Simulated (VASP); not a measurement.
# A VASP study of Co2Si (LDA): structure first, properties next, part 6 of 8

Wanted: the relaxed cell of Co2Si and its properties. The start is a cell from a database of measured crystal structures.

VASP 6.6.1; LDA, spin-polarised from a ferromagnetic start; plane waves and PAW (Co, Si).

So far. Step 6 (Density of states (LDA)): The finer mesh and the other smearing move the Fermi level by -0.01 eV from the 6×7×4 run, a small shift, which tests the Fermi level alone. Of the states within 0.3 eV of the Fermi level, the largest shares in the PAW spheres are Co d 91 %. The rest lies in smaller channels or between the spheres. Step 7 (Volume scan with LDA, volume scale 0.94): The pressure here is 20.44 GPa.

## Step 8: Volume scan with LDA, volume scale 0.96

Input file INCAR:

```
SYSTEM = Co2Si
PREC = Accurate
ENCUT = 400
EDIFF = 1E-06
NELM = 100
ISMEAR = 1
SIGMA = 0.2
LREAL = .FALSE.
ALGO = Normal
GGA = CA
NBANDS = 72
ISPIN = 2
MAGMOM = 2 2 2 2 2 2 2 2 0 0 0 0
LASPH = .TRUE.
LMAXMIX = 4
LORBIT = 11
LWAVE = .FALSE.
LCHARG = .FALSE.
KPAR = 8
ISIF = 2
```

Input file POSCAR:

```
Co2Si
1.0
    4.6942845794      0.0000000000      0.0000000000
    0.0000000000      3.5848996337      0.0000000000
    0.0000000000      0.0000000000      6.8149977245
Co Si
8 4
Direct
    0.9612816497      0.7500000000      0.2190710225
    0.0387183503      0.2500000000      0.7809289775
    0.5387183503      0.2500000000      0.7190710225
    0.4612816497      0.7500000000      0.2809289775
    0.8269580259      0.7500000000      0.5652619719
    0.1730419741      0.2500000000      0.4347380281
    0.6730419741      0.2500000000      0.0652619719
    0.3269580259      0.7500000000      0.9347380281
    0.3003515370      0.7500000000      0.6051071755
    0.6996484630      0.2500000000      0.3948928245
    0.1996484630      0.2500000000      0.1051071755
    0.8003515370      0.7500000000      0.8948928245
```

Input file KPOINTS:

```
Automatic mesh
0
Gamma
6 7 4
0 0 0
```

PAW data sets: Co and Si (LDA family, release 64).

Run with:

```console
$ mpirun -np 8 vasp_std
```

What it wrote:

```text
[... set-up lines as in an earlier step ...]
 entering main loop
       N       E                     dE             d eps       ncg     rms          rms(c)
DAV:   1     0.638983382999E+03    0.63898E+03   -0.29018E+04 13824   0.129E+03
DAV:   2    -0.318214797024E+02   -0.67080E+03   -0.61854E+03 13824   0.320E+02
DAV:   3    -0.103087015143E+03   -0.71266E+02   -0.62713E+02 14712   0.125E+02
DAV:   4    -0.105847607992E+03   -0.27606E+01   -0.27324E+01 16104   0.268E+01
DAV:   5    -0.105932653599E+03   -0.85046E-01   -0.85013E-01 18472   0.385E+00    0.438E+01
DAV:   6    -0.105690756488E+03    0.24190E+00   -0.85675E+01 16688   0.105E+02    0.284E+01
DAV:   7    -0.994248183637E+02    0.62659E+01   -0.47072E+01 16192   0.997E+01    0.262E+01
DAV:   8    -0.983392901068E+02    0.10855E+01   -0.20652E+01 16864   0.794E+01    0.189E+01
DAV:   9    -0.960198794474E+02    0.23194E+01   -0.38800E+00 17656   0.334E+01    0.466E+00
DAV:  10    -0.959436077889E+02    0.76272E-01   -0.77784E-01 16896   0.655E+00    0.228E+00
DAV:  11    -0.959253368848E+02    0.18271E-01   -0.89971E-02 17632   0.266E+00    0.102E+00
DAV:  12    -0.959231707524E+02    0.21661E-02   -0.13079E-02 15936   0.838E-01    0.388E-01
DAV:  13    -0.959234237755E+02   -0.25302E-03   -0.15435E-03 18616   0.259E-01    0.276E-01
DAV:  14    -0.959236335039E+02   -0.20973E-03   -0.31759E-04 20408   0.138E-01    0.173E-01
DAV:  15    -0.959239554530E+02   -0.32195E-03   -0.41119E-04 19152   0.187E-01    0.136E-01
DAV:  16    -0.959241123286E+02   -0.15688E-03   -0.20298E-04 19040   0.107E-01    0.904E-02
DAV:  17    -0.959242401820E+02   -0.12785E-03   -0.94810E-05 20792   0.825E-02    0.772E-02
DAV:  18    -0.959243781903E+02   -0.13801E-03   -0.23404E-04 17640   0.149E-01    0.551E-02
DAV:  19    -0.959244870549E+02   -0.10886E-03   -0.41182E-04 17856   0.189E-01    0.303E-02
DAV:  20    -0.959245250940E+02   -0.38039E-04   -0.21427E-04 19904   0.105E-01    0.182E-02
DAV:  21    -0.959245355185E+02   -0.10424E-04   -0.77431E-05 17000   0.805E-02    0.844E-03
DAV:  22    -0.959245378105E+02   -0.22921E-05   -0.33235E-05 19376   0.338E-02    0.480E-03
DAV:  23    -0.959245385136E+02   -0.70312E-06   -0.11340E-05 14664   0.325E-02    0.254E-03
DAV:  24    -0.959245385854E+02   -0.71804E-07   -0.61284E-07  7544   0.538E-03
   1 F= -.95924539E+02 E0= -.95918380E+02  d E =-.184746E-01  mag=    -0.0015
```

The job ended after 79 s (8 MPI ranks of AMD EPYC 9R45, shared host; peak memory 3.6 GiB; 10 min of CPU time).

Parts of OUTCAR (step 8):

```text
   ENCUT  =  400.0 eV  29.40 Ry    5.42 a.u.   7.66  5.85 11.11*2*pi/ulx,y,z

   NELECT =      88.0000    total number of electrons

 E-fermi :  13.1349

 spin component 1
 k-point     1 :       0.0000    0.0000    0.0000
  band No.  band energies     occupation
    ...
     40      12.7007      1.00443
     41      12.7431      1.00911
     42      12.7599      1.01172
     43      12.9325      1.02634
     44      13.0746      0.74260
     45      13.1898      0.27699
     46      13.2157      0.18725
     47      13.6782     -0.00042
     48      14.2450     -0.00000
     49      15.0795     -0.00000
    ...

 k-point     2 :       0.1667    0.0000    0.0000
  band No.  band energies     occupation
    ...
     40      12.5606      1.00019
     41      12.6431      1.00139
     42      12.8824      1.03525
     43      12.9146      1.03272
     44      13.0070      0.93703
     45      13.2099      0.20598
     46      13.4506     -0.02405
     47      13.6475     -0.00087
     48      14.6570     -0.00000
     49      15.6823     -0.00000
    ...

  Total        8.8718783      9.7154457      9.2764196     -0.0000000      0.0000000      0.0000000
  in kB      123.9407239    135.7254163    129.5921926     -0.0000000      0.0000000      0.0000000
  external PRESSURE =     129.7527776 kB  Pullay stress =       0.0000000 kB

 POSITION                                       TOTAL-FORCE (eV/Angst)
 -----------------------------------------------------------------------------------
      4.51253      2.68867      1.49297        -0.029751     -0.000000      0.075235
      0.18175      0.89622      5.32203         0.029751      0.000000     -0.075235
      2.52890      0.89622      4.90047         0.029751     -0.000000      0.075235
      2.16539      2.68867      1.91453        -0.029751      0.000000     -0.075235
      3.88198      2.68867      3.85226        -0.010627      0.000000      0.009820
      0.81231      0.89622      2.96274         0.010627     -0.000000     -0.009820
      3.15945      0.89622      0.44476         0.010627      0.000000      0.009820
      1.53483      2.68867      6.37024        -0.010627      0.000000     -0.009820
      1.40994      2.68867      4.12380         0.076472     -0.000000     -0.010729
      3.28435      0.89622      2.69119        -0.076472      0.000000      0.010729
      0.93721      0.89622      0.71631        -0.076472     -0.000000     -0.010729
      3.75708      2.68867      6.09869         0.076472      0.000000      0.010729
 -----------------------------------------------------------------------------------
    total drift:                                0.000000      0.000000      0.000000

  FREE ENERGIE OF THE ION-ELECTRON SYSTEM (eV)
  ---------------------------------------------------
  free  energy   TOTEN  =       -95.9245385854 eV

  energy  without entropy=      -95.9060639753  energy(sigma->0) =      -95.91838038

[... 6 parts as in an earlier step ...]

[... 16 further parts left out ...]
```

Numbers from this step:

```
SCF cycles              : 24
free energy (TOTEN)     : -95.9245 eV
energy at zero smearing : -95.9184 eV
Fermi energy            : 13.13 eV
pressure                : 12.98 GPa
```

Force by atom:

```tsv
atom	x (eV/Å)	y (eV/Å)	z (eV/Å)	size
Co1	-0.0298	0.0000	0.0752	0.0809
Co2	0.0298	0.0000	-0.0752	0.0809
Co3	0.0298	0.0000	0.0752	0.0809
Co4	-0.0298	0.0000	-0.0752	0.0809
Co5	-0.0106	0.0000	0.0098	0.0145
Co6	0.0106	0.0000	-0.0098	0.0145
Co7	0.0106	0.0000	0.0098	0.0145
Co8	-0.0106	0.0000	-0.0098	0.0145
Si9	0.0765	0.0000	-0.0107	0.0772
Si10	-0.0765	0.0000	0.0107	0.0772
Si11	-0.0765	0.0000	-0.0107	0.0772
Si12	0.0765	0.0000	0.0107	0.0772
```

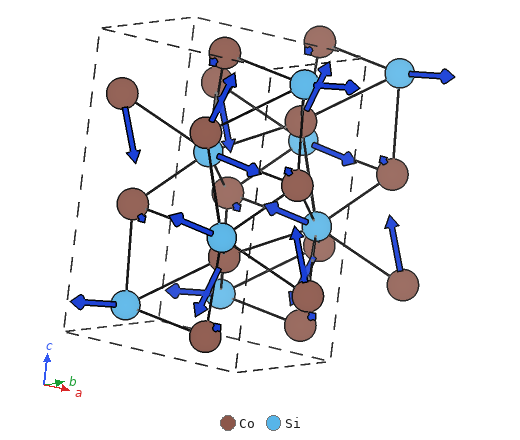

Force as arrows, the longest 0.0809 eV/Å. 1×2×1 cells are drawn.

The pressure falls from 20.44 to 12.98 GPa.

## Step 9: Volume scan with LDA, volume scale 0.98

INCAR is that of step 8.

POSCAR, as its differences from that of step 8:

```diff
@@ -2,5 +2,5 @@
 1.0
-    4.6942845794      0.0000000000      0.0000000000
-    0.0000000000      3.5848996337      0.0000000000
-    0.0000000000      0.0000000000      6.8149977245
+    4.7266599788      0.0000000000      0.0000000000
+    0.0000000000      3.6096238607      0.0000000000
+    0.0000000000      0.0000000000      6.8619991941
 Co Si
```

KPOINTS is that of step 8.

Run with:

```console
$ mpirun -np 8 vasp_std
```

What it wrote:

```text
[... set-up lines as in an earlier step ...]
 entering main loop
       N       E                     dE             d eps       ncg     rms          rms(c)
DAV:   1     0.632329712444E+03    0.63233E+03   -0.29118E+04 13832   0.128E+03
DAV:   2    -0.334899787057E+02   -0.66582E+03   -0.61423E+03 13824   0.318E+02
DAV:   3    -0.103372180847E+03   -0.69882E+02   -0.61380E+02 14792   0.124E+02
DAV:   4    -0.106092424461E+03   -0.27202E+01   -0.26917E+01 16136   0.265E+01
[...]
DAV:  22    -0.960753441717E+02   -0.95437E-05   -0.11707E-04 19880   0.736E-02    0.856E-03
DAV:  23    -0.960753463165E+02   -0.21448E-05   -0.17078E-05 14928   0.265E-02    0.327E-03
DAV:  24    -0.960753463708E+02   -0.54261E-07   -0.60974E-07  7600   0.818E-03
   1 F= -.96075346E+02 E0= -.96069558E+02  d E =-.173637E-01  mag=    -0.0028
```

Run time: 78 s. Hardware: 8 MPI ranks; peak memory 3.6 GiB.

OUTCAR, selected parts (step 9):

```text
  Total        4.3934727      4.8168534      4.5977434     -0.0000000      0.0000000      0.0000000
  in kB       60.1245088     65.9184572     62.9199453     -0.0000000      0.0000000      0.0000000
  external PRESSURE =      62.9876371 kB  Pullay stress =       0.0000000 kB

 POSITION                                       TOTAL-FORCE (eV/Angst)
 -----------------------------------------------------------------------------------
      4.54365      2.70722      1.50327        -0.015370     -0.000000      0.038738
      0.18301      0.90241      5.35873         0.015370      0.000000     -0.038738
      2.54634      0.90241      4.93426         0.015370     -0.000000      0.038738
      2.18032      2.70722      1.92773        -0.015370     -0.000000     -0.038738
      3.90875      2.70722      3.87883        -0.004226     -0.000000      0.004458
      0.81791      0.90241      2.98317         0.004226     -0.000000     -0.004458
      3.18124      0.90241      0.44783         0.004226     -0.000000      0.004458
      1.54542      2.70722      6.41417        -0.004226     -0.000000     -0.004458
      1.41966      2.70722      4.15224         0.041362     -0.000000     -0.005985
      3.30700      0.90241      2.70975        -0.041362     -0.000000      0.005985
      0.94367      0.90241      0.72125        -0.041362      0.000000     -0.005985
      3.78299      2.70722      6.14075         0.041362     -0.000000      0.005985
 -----------------------------------------------------------------------------------
    total drift:                                0.000000      0.000000     -0.000000

  FREE ENERGIE OF THE ION-ELECTRON SYSTEM (eV)
  ---------------------------------------------------
  free  energy   TOTEN  =       -96.0753463708 eV

  energy  without entropy=      -96.0579826458  energy(sigma->0) =      -96.06955846

 magnetization (x)
# of ion       s       p       d       tot
------------------------------------------
    1        0.000  -0.000   0.000   0.000
    2        0.000  -0.000   0.000   0.000
    3        0.000  -0.000   0.000   0.000
    4        0.000  -0.000   0.000   0.000
    5       -0.000  -0.000   0.000   0.000
    6       -0.000  -0.000   0.000   0.000
    7       -0.000  -0.000   0.000   0.000
    8       -0.000  -0.000   0.000   0.000
    9       -0.000  -0.000   0.000  -0.000
   10       -0.000  -0.000   0.000  -0.000
   11       -0.000  -0.000   0.000  -0.000
   12       -0.000  -0.000   0.000  -0.000
--------------------------------------------------
tot         -0.000  -0.000   0.003   0.003

[... 1 part as in an earlier step ...]

[... 2 further parts left out ...]
[key lines of the parts left out:]
E-fermi :  12.7852
```

The pressure falls from 12.98 to 6.30 GPa.

The run ends at a pressure of 6.30 GPa, with forces up to 0.042 eV/Å.

## Step 10: Volume scan with LDA, volume scale 1

INCAR is that of step 9.

POSCAR, as its differences from that of step 9:

```diff
@@ -2,5 +2,5 @@
 1.0
-    4.7266599788      0.0000000000      0.0000000000
-    0.0000000000      3.6096238607      0.0000000000
-    0.0000000000      0.0000000000      6.8619991941
+    4.7585978394      0.0000000000      0.0000000000
+    0.0000000000      3.6340139510      0.0000000000
+    0.0000000000      0.0000000000      6.9083654600
 Co Si
```

KPOINTS is that of step 9.

Run with:

```console
$ mpirun -np 8 vasp_std
```

What it wrote:

```text
[... set-up lines as in an earlier step ...]
 entering main loop
       N       E                     dE             d eps       ncg     rms          rms(c)
DAV:   1     0.629718462599E+03    0.62972E+03   -0.29169E+04 13824   0.128E+03
DAV:   2    -0.348319542745E+02   -0.66455E+03   -0.61368E+03 13824   0.317E+02
DAV:   3    -0.103584296071E+03   -0.68752E+02   -0.60270E+02 14752   0.122E+02
DAV:   4    -0.106233843951E+03   -0.26495E+01   -0.26211E+01 16112   0.259E+01
[... 2 cycles as in an earlier step ...]
DAV:   7    -0.991305417313E+02    0.79144E+01   -0.47852E+01 16184   0.970E+01    0.252E+01
DAV:   8    -0.987688333244E+02    0.36171E+00   -0.20210E+01 17048   0.780E+01    0.200E+01
DAV:   9    -0.962115609766E+02    0.25573E+01   -0.43598E+00 17624   0.346E+01    0.485E+00
DAV:  10    -0.961507667595E+02    0.60794E-01   -0.81520E-01 16736   0.658E+00    0.243E+00
[...]
DAV:  20    -0.961313252431E+02   -0.69693E-04   -0.32664E-04 19568   0.144E-01    0.275E-02
DAV:  21    -0.961313696564E+02   -0.44413E-04   -0.27032E-04 17080   0.154E-01    0.173E-02
DAV:  22    -0.961313934680E+02   -0.23812E-04   -0.23868E-04 19528   0.125E-01    0.130E-02
[... 1 cycle as in an earlier step ...]
DAV:  24    -0.961314074673E+02   -0.34074E-05   -0.29175E-05 18064   0.433E-02    0.504E-03
DAV:  25    -0.961314085336E+02   -0.10663E-05   -0.10110E-05 16216   0.218E-02    0.249E-03
DAV:  26    -0.961314086706E+02   -0.13705E-06   -0.18556E-06  8000   0.106E-02
   1 F= -.96131409E+02 E0= -.96126023E+02  d E =-.161578E-01  mag=    -0.0044
```

Elapsed: 85 s, on 8 MPI ranks; peak memory 3.7 GiB; 11 min of CPU time.

OUTCAR, selected parts (step 10):

```text
  Total        0.2323675      0.2584324      0.2449975      0.0000000      0.0000000      0.0000000
  in kB        3.1163418      3.4659055      3.2857261      0.0000000      0.0000000      0.0000000
  external PRESSURE =       3.2893245 kB  Pullay stress =       0.0000000 kB

 POSITION                                       TOTAL-FORCE (eV/Angst)
 -----------------------------------------------------------------------------------
      4.57435      2.72551      1.51342        -0.001817     -0.000000      0.003853
      0.18425      0.90850      5.39494         0.001817      0.000000     -0.003853
      2.56354      0.90850      4.96761         0.001817      0.000000      0.003853
      2.19505      2.72551      1.94076        -0.001817     -0.000000     -0.003853
      3.93516      2.72551      3.90504         0.002143     -0.000000     -0.000519
      0.82344      0.90850      3.00333        -0.002143     -0.000000      0.000519
      3.20274      0.90850      0.45085        -0.002143      0.000000     -0.000519
      1.55586      2.72551      6.45751         0.002143      0.000000      0.000519
      1.42925      2.72551      4.18030         0.008488      0.000000     -0.001435
      3.32935      0.90850      2.72806        -0.008488      0.000000      0.001435
      0.95005      0.90850      0.72612        -0.008488      0.000000     -0.001435
      3.80855      2.72551      6.18225         0.008488      0.000000      0.001435
 -----------------------------------------------------------------------------------
    total drift:                                0.000000      0.000000      0.000000

  FREE ENERGIE OF THE ION-ELECTRON SYSTEM (eV)
  ---------------------------------------------------
  free  energy   TOTEN  =       -96.1314086706 eV

  energy  without entropy=      -96.1152508981  energy(sigma->0) =      -96.12602275

[... 3 parts as in an earlier step ...]

[... 1 further part left out ...]
[key lines of the parts left out:]
E-fermi :  12.4490
```

The pressure falls from 6.30 to 0.33 GPa.

The run ends at a pressure of 0.33 GPa, with forces up to 0.0086 eV/Å.

## Step 11: Volume scan with LDA, volume scale 1.02

INCAR is that of step 10.

POSCAR, as its differences from that of step 10:

```diff
@@ -2,5 +2,5 @@
 1.0
-    4.7585978394      0.0000000000      0.0000000000
-    0.0000000000      3.6340139510      0.0000000000
-    0.0000000000      0.0000000000      6.9083654600
+    4.7901126508      0.0000000000      0.0000000000
+    0.0000000000      3.6580809699      0.0000000000
+    0.0000000000      0.0000000000      6.9541175580
 Co Si
```

KPOINTS is that of step 10.

Run with:

```console
$ mpirun -np 8 vasp_std
```

What it wrote:

```text
[... set-up lines as in an earlier step ...]
 entering main loop
       N       E                     dE             d eps       ncg     rms          rms(c)
DAV:   1     0.623970239416E+03    0.62397E+03   -0.29189E+04 13824   0.127E+03
DAV:   2    -0.360365373044E+02   -0.66001E+03   -0.60962E+03 13824   0.315E+02
DAV:   3    -0.103668229733E+03   -0.67632E+02   -0.59209E+02 14728   0.121E+02
DAV:   4    -0.106281744508E+03   -0.26135E+01   -0.25850E+01 16184   0.257E+01
[...]
DAV:  26    -0.961029155373E+02   -0.14408E-05   -0.37117E-05 17616   0.550E-02    0.478E-03
DAV:  27    -0.961029170345E+02   -0.14972E-05   -0.14860E-05 17328   0.234E-02    0.277E-03
DAV:  28    -0.961029173814E+02   -0.34687E-06   -0.13111E-06  7568   0.876E-03
   1 F= -.96102917E+02 E0= -.96098111E+02  d E =-.144201E-01  mag=     0.1496
```

Run time: 92 s. Hardware: 8 MPI ranks; peak memory 3.7 GiB.

OUTCAR, selected parts (step 11):

```text
  Total       -3.6414066     -3.9950877     -3.8123861     -0.0000000      0.0000000      0.0000000
  in kB      -47.8782964    -52.5286004    -50.1263855     -0.0000000      0.0000000      0.0000000
  external PRESSURE =     -50.1777608 kB  Pullay stress =       0.0000000 kB

 POSITION                                       TOTAL-FORCE (eV/Angst)
 -----------------------------------------------------------------------------------
      4.60465      2.74356      1.52345         0.011818      0.000000     -0.028824
      0.18547      0.91452      5.43067        -0.011818     -0.000000      0.028824
      2.58052      0.91452      5.00050        -0.011818     -0.000000     -0.028824
      2.20959      2.74356      1.95361         0.011818     -0.000000      0.028824
      3.96122      2.74356      3.93090         0.007298      0.000000     -0.004842
      0.82889      0.91452      3.02322        -0.007298     -0.000000      0.004842
      3.22395      0.91452      0.45384        -0.007298     -0.000000     -0.004842
      1.56617      2.74356      6.50028         0.007298     -0.000000      0.004842
      1.43872      2.74356      4.20799        -0.021593     -0.000000      0.002811
      3.35139      0.91452      2.74613         0.021593     -0.000000     -0.002811
      0.95634      0.91452      0.73093         0.021593     -0.000000      0.002811
      3.83377      2.74356      6.22319        -0.021593      0.000000     -0.002811
 -----------------------------------------------------------------------------------
    total drift:                                0.000000      0.000000      0.000000

  FREE ENERGIE OF THE ION-ELECTRON SYSTEM (eV)
  ---------------------------------------------------
  free  energy   TOTEN  =       -96.1029173814 eV

  energy  without entropy=      -96.0884973116  energy(sigma->0) =      -96.09811069

 magnetization (x)
# of ion       s       p       d       tot
------------------------------------------
    1       -0.000  -0.000   0.027   0.027
    2       -0.000  -0.000   0.027   0.027
    3       -0.000  -0.000   0.027   0.027
    4       -0.000  -0.000   0.027   0.027
    5       -0.000  -0.001   0.017   0.016
    6       -0.000  -0.001   0.017   0.016
    7       -0.000  -0.001   0.017   0.016
    8       -0.000  -0.001   0.017   0.016
    9       -0.000  -0.001   0.000  -0.001
   10       -0.000  -0.001   0.000  -0.001
   11       -0.000  -0.001   0.000  -0.001
   12       -0.000  -0.001   0.000  -0.001
--------------------------------------------------
tot         -0.002  -0.007   0.177   0.168

[... 1 part as in an earlier step ...]

[... 2 further parts left out ...]
[key lines of the parts left out:]
E-fermi :  12.1255
```

The pressure falls from 0.33 to -5.02 GPa, so it vanishes between these two volumes.

(Continued in part 7 of 8.)

[Lines on the potential files, build, host, timing and source positions are cut from VASP's logs without a mark.]

[Logs are printed without paths, hosts, clocks, repeated set-up lines and the standing remarks that a program may print on its own settings, such as how far it seeks lower states.]

[Hosts, paths, dates, database ids (printed as entryN), source tags and the programs' standing remarks are cut or masked in the printed files.]

[A measured line is paired with the nearest computed mode of its activity, which favours agreement.]

[In band tables of VASP the shares of atoms and orbitals are scaled to a sum of 1 inside the atoms' spheres.]
